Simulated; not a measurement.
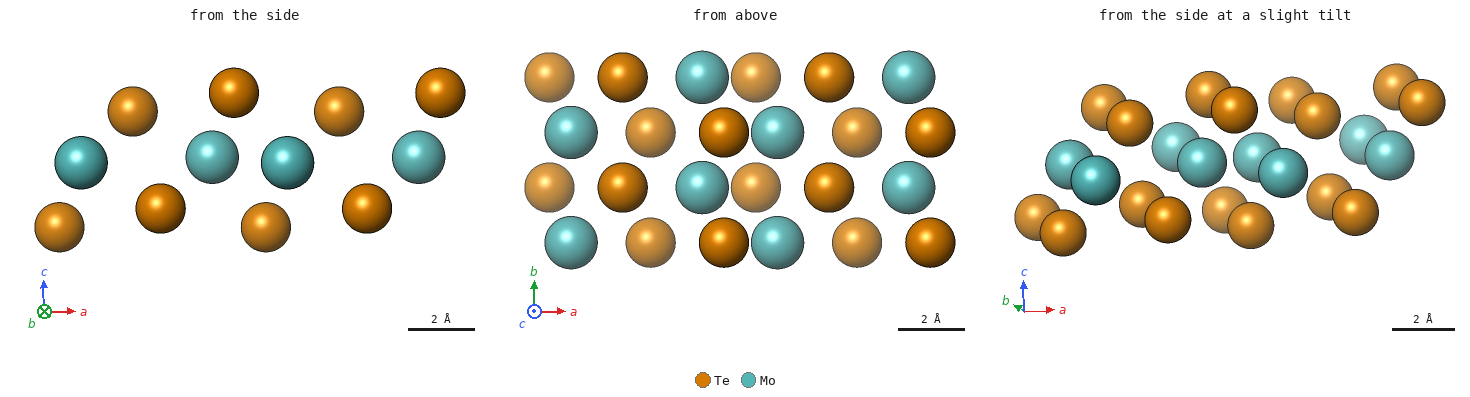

A spheres-only picture of a periodic slab, seen from the side, from above and from the side at a slight tilt. The surface normal points up in side views; the vacuum is left out. 2×2 cells are drawn in the plane, with atoms at the edges repeated.

The cell holds 4 Te, 2 Mo.

Question: What do the upper and lower surfaces expose?

Answer: The top face ends in Te, the bottom face in Te. The two faces are alike.

Question: How far does the slab extend along the normal?

Answer: About 4.1 Å from the lowest to the highest atom.

The initial geometry was a structure listed in the Materials Project. The cell was then strained or its atoms displaced on purpose. The atoms were relaxed in a fixed cell with DFT LDA, scalar-relativistic, plane waves, PAW.

Timing: the LDA relaxation behind this (6 atoms in its input) took 6.3 min of wall time on one thread of Intel Xeon at 2.5 GHz (Skylake/Cascade Lake), with a peak memory of 1.1 GiB. The host was shared with other jobs. The program was a development build.
